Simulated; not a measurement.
# LiBr (Fm-3m): G0W0 under other settings

Aim: change settings of a G0W0 run on LiBr (Fm-3m) and see what moves.

Program: an electronic-structure code. Level of theory: G0W0 on PBE, plane waves, PAW; PAW set soft_1. Results are calculated unless marked as measured.

**1. The starting structure**

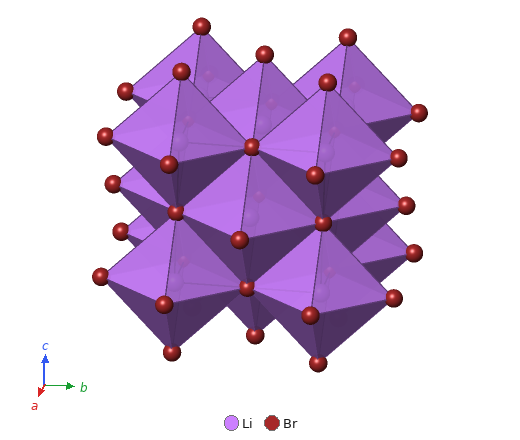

The starting structure, seen slightly off an axis (lithium purple, bromine red). This picture shows the conventional cell, with its axes. Some periodic images of atoms are drawn too.

The cell and positions come from the Crystallography Open Database and are kept as given unless a step says otherwise.

**2. The base run: 4×4×4 mesh, 124 empty bands, screening to 120 eV, PAW set soft_1 files**

Now the one-shot GW correction: screening in the RPA, then the self-energy of the levels asked for. This step takes PAW set soft_1 files.

Input file input.yaml:

```yaml
crystal:
  lattice:
    - [0.0, 2.75065, 2.75065]
    - [2.75065, 0.0, 2.75065]
    - [2.75065, 2.75065, 0.0]
  atoms:
    - { symbol: Li, position: [0.0, 0.0, 0.0] }
    - { symbol: Br, position: [0.5, 0.5, 0.5] }
kpoints:
  mp_grid: { grid: [4, 4, 4] }
hamiltonian:
  xc: pbe
  pseudopotentials: { kind: paw, paw: { folder: soft_1 } }
scf:
  occupations: { method: fixed }
gw:
  n_empty_bands: 124
  ecut_chi: 120
  qp_bands: [v2, c2]
  qp_kpoints: band_edges
  screening: { model: contour_deformation }
```

Run with:

```sh
$ dft run input.yaml --threads 24 --pin off --max-ram 82944MiB --backend cuda --events-out ev --progress --plain --runs-dir out --devices 1 --max-vram 78GiB
```

Numbers of over 12 decimals in the logs are rounded to 6 here.

Output:

```text
GPUs: using 1 of 1 available (devices: 1).
Engine: dft, aarch64-unknown-linux-gnu
Pseudopotentials: kind: paw
Pseudopotential: Li, paw, valence charge 3, recommended cutoff 420 eV (normal), soft_1/Li.paw
Pseudopotential: Br, paw, valence charge 7, recommended cutoff 420 eV (normal), soft_1/Br.paw
Functional definition: PBE
  parameter kappa = 0.804
  parameter beta = 0.066725
  exchange = pbe_x(kappa = kappa, mu = beta*pi^2/3)
  correlation = pbe_c(beta = beta)
device memory: the entry about to start is reckoned to put 1.7 GiB on a device that reports 165.4 GiB free (of which the cap on the GPU budget leaves the run 78.0 GiB)
GPU FFT provider: cuFFT
GPU libraries: cuBLAS 13.8.1, cuFFT 12.4.0, cuSOLVER 12.3.2
GPU matrix products: emulated (plane waves: as basis.precision tells), large ones in fixed point in workspaces of 1.00 GiB
Crystal: 2 atoms, lattice volume = 41.623 Å³
Basis set: ecut = 420 eV, 869 PW (Γ)
Bands: 9, of which v1, the nominal top of the filled ones, is band 5 counted from 1 (4 counted from 0)
Symmetry: 48 space group operations
Space group: Fm-3m (ITA 225), of the structure as read, at distance tolerance 3.5e-5 Å
k-points: 8 of 64
Non-local potential: Li, projectors of the file, l = 0: 3, l = 1: 2, l = 2: 1
Non-local potential: Br, projectors of the file, l = 0: 2, l = 1: 2, l = 2: 2
PAW form: soft (Blöchl's): semilocal exchange-correlation on the pseudo side does not see the compensation charge
PAW one-centre angular grid: Li, 110 points (default); XC on 96 Gauss nodes
PAW one-centre angular grid: Br, 110 points (default); XC on 64 Gauss nodes
Initial density: superposition of atomic densities (chi_scale 0.1, normalization cell, long waves kept (reshape's long-wave potential 0.00 eV rms))
Initial wavefunctions: pseudopotential atomic-orbital guess
GPU buffer pool allocated for 19683 grid points (all kernels)
GPU transforms: local potential and band sums: pruned to the plane-wave sphere, on 25×25×25
Functional: x = pbe(κ = 0.804, μ = 0.219515), c = pbe(β = 0.066725)
SCF iter   1: F=—  HF=-2990.960775 eV  |F-HF|=—  |Δ(HF+E_count)|=         —  Δρ=2.40e-2  dr2=1.73e-1  ethr=3.10e-3  ⟨swp⟩=4.5  Hψ=395  notcnv=0  defer=6
preconditioner: auto → none  [insulator: Δε(μ)=4.559 eV  Ē_g=12.583 eV  n_scr=8 (ndim 8)  ℏωp=16.3 eV  f_vac=0.000  ε∞_Penn≈2.7]
SCF iter   2: F=—  HF=-2990.957054 eV  |F-HF|=—  |Δ(HF+E_count)|=   3.72e-3  Δρ=1.14e-2  dr2=3.53e-2  ethr=1.73e-3  ⟨swp⟩=2.0  Hψ=159  notcnv=0  defer=9
SCF iter   3: F=—  HF=-2990.962685 eV  |F-HF|=—  |Δ(HF+E_count)|=   5.63e-3  Δρ=1.52e-3  dr2=6.86e-4  ethr=3.53e-4  ⟨swp⟩=3.0  Hψ=133  notcnv=0  defer=11
SCF iter   4: F=—  HF=-2990.962980 eV  |F-HF|=—  |Δ(HF+E_count)|=   2.94e-4  Δρ=2.77e-4  dr2=3.63e-5  ethr=6.86e-6  ⟨swp⟩=2.2  Hψ=119  notcnv=0  defer=12
[...]
E_xc         = -206.650239
  E_vxc        = -121.444383  (∫ρ·V_xc dr)
  E_paw        = -2337.628519  (= ΣΔE_a)
  E_vpaw       = -22.576369  (= ΣTr[D̂ρ^β])
  E_aug_tail   = 0.000252  (compensation charges beyond the density's cutoff)
  E_ewald      = -407.925104
  E_smearing   = -0.000000  (= −TS)
  E_closure    = 0.000000  (closes the sum)
  Σ components = -2990.963020   (vs F -2990.963020, Δ=0.00e0)
--- Band table (eV; the first three rows and the last of 8) ---
  k-point 0: bands = ["-42.3476", "-11.3737", "2.0571", "2.0571", "2.0571", "6.9927", "12.5654", "12.5654", "12.5654"]
  k-point 1: bands = ["-42.3471", "-11.1501", "0.3822", "1.9190", "1.9190", "8.0235", "11.2512", "11.2512", "11.7920"]
  k-point 2: bands = ["-42.3466", "-10.9024", "-0.8223", "1.7958", "1.7958", "7.6798", "10.1608", "10.1608", "13.8097"]
  k-point 7: bands = ["-42.3462", "-10.7167", "-0.0815", "-0.0815", "0.9176", "10.0645", "10.6228", "11.5075", "11.5075"]
--- G₀W₀: contour deformation, 6 samples at zero and on the imaginary axis and 2 off it, 64 q-points, 124 empty bands' worth ---
  eigenvalues of the whole cell's RPA ε∞ on this k-mesh (on a slab, of 1 + 4πα/V) = 3.3247, 3.3247, 3.3247; static W/v taken at q = 0 is 0.300780
  bands read: the sum over 129 bands ends inside a degenerate multiplet in 1 slot, whose members it reads at an even weight; the widest, k=0: bands 128 to 130 (counted from 1) at 2/3 each
  gw.qp_kpoints: band_edges: 7 of 8 stored k-points solved, in 1 pass; an edge of the gap read off the rows below is read off those points alone
    valence top: of the k-points left out ik 7 came nearest to being solved in a further pass, in band 5 (counted from 1, as in the quasiparticle table): it holds the edge there only if its correction is more favourable than any solved in that band by at least 1.140 eV; those differ by 0.137 eV
    conduction bottom: of the k-points left out ik 7 came nearest to being solved in a further pass, in band 6 (counted from 1, as in the quasiparticle table): it holds the edge there only if its correction is more favourable than any solved in that band by at least 3.044 eV; those differ by 0.139 eV
    ik  band        ε_KS         Σx   Σc(E_QP)       V_xc       Z   E_QP_lin       E_QP  E_QP is
     0     4      2.0571   -19.9210     2.1664   -16.2619  0.7990     0.5401     0.5645  root
     0     5      2.0571   -19.9210     2.1664   -16.2619  0.7990     0.5401     0.5645  root
     0     6      6.9927    -6.1702    -3.5888   -10.3937  0.8350     7.6308     7.6274  root
     0     7     12.5654    -4.3730    -3.9730    -9.0818  0.8209    13.3075    13.3012  root
     1     4      1.9190   -19.8281     2.1971   -16.1181  0.7983     0.3807     0.4062  root
     1     5      1.9190   -19.8281     2.1971   -16.1181  0.7983     0.3807     0.4062  root
     1     6      8.0235    -5.5131    -3.6533    -9.8299  0.8329     8.6908     8.6869  root
     1     7     11.2512    -3.8139    -4.0196    -8.6466  0.8220    12.0719    12.0643  root
[...]
6     4      0.9207   -18.8295     2.4211   -14.7787  0.7922    -0.7426    -0.7090  root
     6     5      0.9207   -18.8295     2.4211   -14.7787  0.7922    -0.7426    -0.7090  root
     6     6      8.2933    -4.9657    -3.5993    -9.2219  0.8320     8.9540     8.9501  root
     6     7      9.1702    -3.8944    -3.5087    -7.9124  0.8370     9.6818     9.6795  root
[key lines of the parts left out:]
SCF converged after 6 iterations
Free energy (F): -2990.963020 eV
Fermi energy:    2.057130 eV
```

Wall time 1.9 s (1 × NVIDIA GB200 (shared by 2 runs) with 24 threads of Arm Neoverse V2, shared host); peak memory 1.1 GiB.

The column dr2 measures how far the density is from self-consistency, as an energy; F and HF (Harris–Foulkes) agree once it is small.

Numbers from this step:

- bands summed: 129
- RPA ε∞ on this mesh (eigenvalues): 3.325, 3.325, 3.325
- plane waves in the screening matrix: 137
- q-points in the mesh: 64
- G0W0 gap on the mesh: 7.063 eV
- k of the valence top: 0, 0, 0
- k of the conduction bottom: 0, 0, 0
- starting gap on the mesh: 4.936 eV
- Z at the valence top: 0.7990
- Z at the conduction bottom: 0.8350
- least direct G0W0 gap on the computed points: 7.063 eV

The gap on the mesh goes from 4.94 eV to 7.06 eV, a correction of +2.13 eV. Between the two edge states, bare exchange in place of the xc potential would open the gap by 7.88 eV, and correlation takes back 5.76 eV.

**3. Variant: norm-conserving files, smooth pair densities**

This step: G0W0 on PBE, plane waves, norm-conserving pseudopotentials.

input.yaml, the sections that differ from step 2:

```yaml
hamiltonian:
  xc: pbe
  pseudopotentials: { kind: nc }
gw:
  n_empty_bands: 67
  ecut_chi: 80
  qp_bands: [v2, c2]
  qp_kpoints: band_edges
  screening: { model: contour_deformation }
  pair_densities: pseudo
# crystal, kpoints, scf: as in step 2
```

Output:

```text
GPUs: using 1 of 1 available (devices: 1).
[...]
GPU FFT provider: cuFFT
GPU libraries: cuBLAS 13.8.1, cuFFT 12.4.0, cuSOLVER 12.3.2
[...]
Crystal: 2 atoms, lattice volume = 41.623 Å³
Basis set: ecut = 1034.032677 eV, 3143 PW (Γ)
Bands: 9, of which v1, the nominal top of the filled ones, is band 5 counted from 1 (4 counted from 0)
Symmetry: 48 space group operations
[...]
k-points: 8 of 64
[...]
GPU buffer pool allocated for 91125 grid points (all kernels)
[...]
SCF iter   1: F=—  HF=-732.959849 eV  |F-HF|=—  |Δ(HF+E_count)|=         —  Δρ=2.93e-2  dr2=1.83e-1  ethr=3.10e-3  ⟨swp⟩=4.8  Hψ=457  notcnv=0  defer=11
[...]
SCF iter   6: F=-732.868898 eV  HF=-732.868898 eV  |F-HF|=1.85e-8  |Δ(HF+E_count)|=   2.31e-6  Δρ=8.16e-6  dr2=1.23e-8  ethr=1.00e-9  ⟨swp⟩=6.6  Hψ=441  notcnv=0
SCF 1 converged in 6 iterations: F = -732.868898 eV  dr2 = 1.23e-8
[...]
NSCF: frozen V_eff on 8 k-points
[...]
G₀W₀ screening: q 1/8
[... further progress lines ...]
[...]
SCF converged after 6 iterations
Free energy (F): -732.868898 eV
[...]
Internal energy: -732.868898 eV  (E = F + TS)
E sigma→0 (E₀):  -732.868898 eV
Fermi energy:    2.017519 eV
[...]
--- Band table (eV; the first three rows and the last of 8) ---
[...]
0     4      2.0175   -16.8474     2.3483   -13.1795  0.8005     0.6792     0.6979  root
     0     5      2.0175   -16.8474     2.3483   -13.1795  0.8005     0.6792     0.6979  root
     0     6      6.9511    -4.2926    -3.5448    -8.4866  0.8354     7.6039     7.6003  root
     0     7     12.5280    -3.7185    -3.8724    -8.4106  0.8213    13.3557    13.3477  root
     1     4      1.8792   -16.8076     2.3767   -13.0896  0.7997     0.5183     0.5380  root
     1     5      1.8792   -16.8076     2.3767   -13.0896  0.7997     0.5183     0.5380  root
     1     6      7.9828    -4.0330    -3.5931    -8.3155  0.8333     8.6763     8.6721  root
     1     7     11.2125    -3.3607    -3.9413    -8.1866  0.8224    12.1062    12.0971  root
[...]
6     4      0.8814   -16.3030     2.5763   -12.2527  0.7934    -0.6196    -0.5925  root
     6     5      0.8814   -16.3030     2.5763   -12.2527  0.7934    -0.6196    -0.5925  root
     6     6      8.2539    -4.2036    -3.5466    -8.4818  0.8324     8.9903     8.9854  root
     6     7      9.1326    -3.4949    -3.4348    -7.5008  0.8373     9.7066     9.7037  root
```

It took 2 s on 1 × NVIDIA GB200 (shared by 2 runs) with 24 threads; peak memory 1.1 GiB.

The G0W0 gap on the mesh is 6.902 eV.

Against the base:

```
              setting            base          variant
                files  PAW set soft_1  norm-conserving
          empty bands             124               67
screening cutoff (eV)             120               80
       pair densities               -           pseudo
```

```
                                    quantity  variant   base
                    starting gap on the mesh    4.934  4.936
                        G0W0 gap on the mesh    6.902  7.063
least direct G0W0 gap on the computed points    6.902  7.063
                        Z at the valence top    0.800  0.799
                  Z at the conduction bottom    0.835  0.835
```

**4. Variant: wavefunction cutoff**

This step: G0W0 on PBE, plane waves, PAW; PAW set soft_1.

input.yaml, the sections that differ from step 3:

```yaml
hamiltonian:
  xc: pbe
  pseudopotentials: { kind: paw, paw: { folder: soft_1 } }
gw:
  n_empty_bands: 94
  ecut_chi: 100
  qp_bands: [v2, c2]
  qp_kpoints: band_edges
  screening: { model: contour_deformation }
basis:
  ecutwfc: 350
# crystal, kpoints, scf: as in step 3
```

Output:

```text
Warning: basis.ecutwfc = 350 eV is below the records' recommended 420 eV, and the density's cutoff is lower with it unless basis.ecutrho_ratio is high enough to keep the records' density cutoff: compare with a run at a higher cutoff
GPUs: using 1 of 1 available (devices: 1).
[...]
GPU FFT provider: cuFFT
GPU libraries: cuBLAS 13.8.1, cuFFT 12.4.0, cuSOLVER 12.3.2
[...]
Crystal: 2 atoms, lattice volume = 41.623 Å³
Basis set: ecut = 350 eV, 609 PW (Γ)
Bands: 9, of which v1, the nominal top of the filled ones, is band 5 counted from 1 (4 counted from 0)
Symmetry: 48 space group operations
[...]
k-points: 8 of 64
[...]
GPU buffer pool allocated for 13824 grid points (all kernels)
[...]
SCF iter   1: F=—  HF=-2990.959388 eV  |F-HF|=—  |Δ(HF+E_count)|=         —  Δρ=2.40e-2  dr2=1.75e-1  ethr=3.10e-3  ⟨swp⟩=4.5  Hψ=393  notcnv=0  defer=8
[...]
SCF iter   6: F=-2990.960925 eV  HF=-2990.960925 eV  |F-HF|=4.09e-9  |Δ(HF+E_count)|=   1.63e-7  Δρ=2.70e-6  dr2=2.68e-9  ethr=1.00e-9  ⟨swp⟩=5.0  Hψ=337  notcnv=0
SCF 1 converged in 6 iterations: F = -2990.960925 eV  dr2 = 2.68e-9
[...]
G₀W₀ screening: q 1/8
[... further progress lines ...]
[...]
SCF converged after 6 iterations
Free energy (F): -2990.960925 eV
[...]
Internal energy: -2990.960925 eV  (E = F + TS)
E sigma→0 (E₀):  -2990.960925 eV
Fermi energy:    2.056918 eV
[...]
--- Band table (eV; the first three rows and the last of 8) ---
[...]
0     4      2.0569   -19.9209     2.2609   -16.2628  0.7999     0.6387     0.6598  root
     0     5      2.0569   -19.9209     2.2609   -16.2628  0.7999     0.6387     0.6598  root
     0     6      6.9927    -6.1721    -3.5580   -10.3948  0.8352     7.6612     7.6574  root
     0     7     12.5656    -4.3729    -3.9367    -9.0820  0.8211    13.3449    13.3379  root
     1     4      1.9188   -19.8280     2.2901   -16.1190  0.7992     0.4778     0.4999  root
     1     5      1.9188   -19.8280     2.2901   -16.1190  0.7992     0.4778     0.4999  root
     1     6      8.0236    -5.5145    -3.6200    -9.8309  0.8331     8.7242     8.7199  root
     1     7     11.2510    -3.8136    -3.9895    -8.6468  0.8221    12.1028    12.0946  root
[...]
6     4      0.9205   -18.8294     2.5004   -14.7793  0.7929    -0.6593    -0.6292  root
     6     5      0.9205   -18.8294     2.5004   -14.7793  0.7929    -0.6593    -0.6292  root
     6     6      8.2927    -4.9657    -3.5779    -9.2223  0.8321     8.9755     8.9713  root
     6     7      9.1701    -3.8943    -3.4833    -7.9126  0.8371     9.7077     9.7052  root
```

Run time: 2.5 s. Hardware: 1 × NVIDIA GB200 (shared by 2 runs) with 24 threads; peak memory 1.1 GiB; 3.7 s of CPU time.

The G0W0 gap on the mesh is 6.998 eV.

Against the base:

```
              setting  base  variant
          empty bands   124       94
screening cutoff (eV)   120      100
         typed cutoff     -      350
```

```
                                    quantity  variant   base
                    starting gap on the mesh    4.936  4.936
                        G0W0 gap on the mesh    6.998  7.063
least direct G0W0 gap on the computed points    6.998  7.063
                        Z at the valence top    0.800  0.799
                  Z at the conduction bottom    0.835  0.835
```

**5. Summary of results**

| Quantity | Value |
| --- | --- |
| base | 7.06 eV, 1.9 s |
| norm-conserving files, smooth pair densities | 6.90 eV, 2 s |
| wavefunction cutoff | 7.00 eV, 2.5 s |

In words: Norm-conserving files, smooth pair densities: the gap moves by −0.16 eV (the plane-wave cutoff goes from 420 to 1034.03 eV). The variant differs from the base in files, empty bands, screening cutoff and pair densities together, so the change can't be laid to one of them. Wavefunction cutoff: the gap moves by −0.07 eV (the plane-wave cutoff goes from 420 to 350 eV). The variant differs from the base in empty bands, screening cutoff and typed cutoff together, so the change can't be laid to one of them. All runs here use a coarse mesh and modest cutoffs; they test settings and are not final values. The 4×4×4 mesh is coarse for this cell (its supercell is 16 Å along the shortest edge). The RPA ε∞ on it, from the PBE start, is 3.32; such meshes misread the long-range screening, most where the gap is narrow. The many-body steps are scalar-relativistic: spin-orbit coupling is not in them.

[Paths, hosts, dates, memory and timing lines, banners, echoed tables and standing remarks are left out of the program output.]

[Logs are printed without paths, hosts, clocks, repeated set-up lines and the standing remarks that a program may print on its own settings, such as how far it seeks lower states.]

[Runs of the session that timed out or met a known fault of the program may be left out.]

[Cells called generated may have been cut or substituted from an entry of the Crystallography Open Database or the Materials Project.]

[Hosts, paths, dates, database ids (printed as entryN), source tags and the programs' standing remarks are cut or masked in the printed files.]
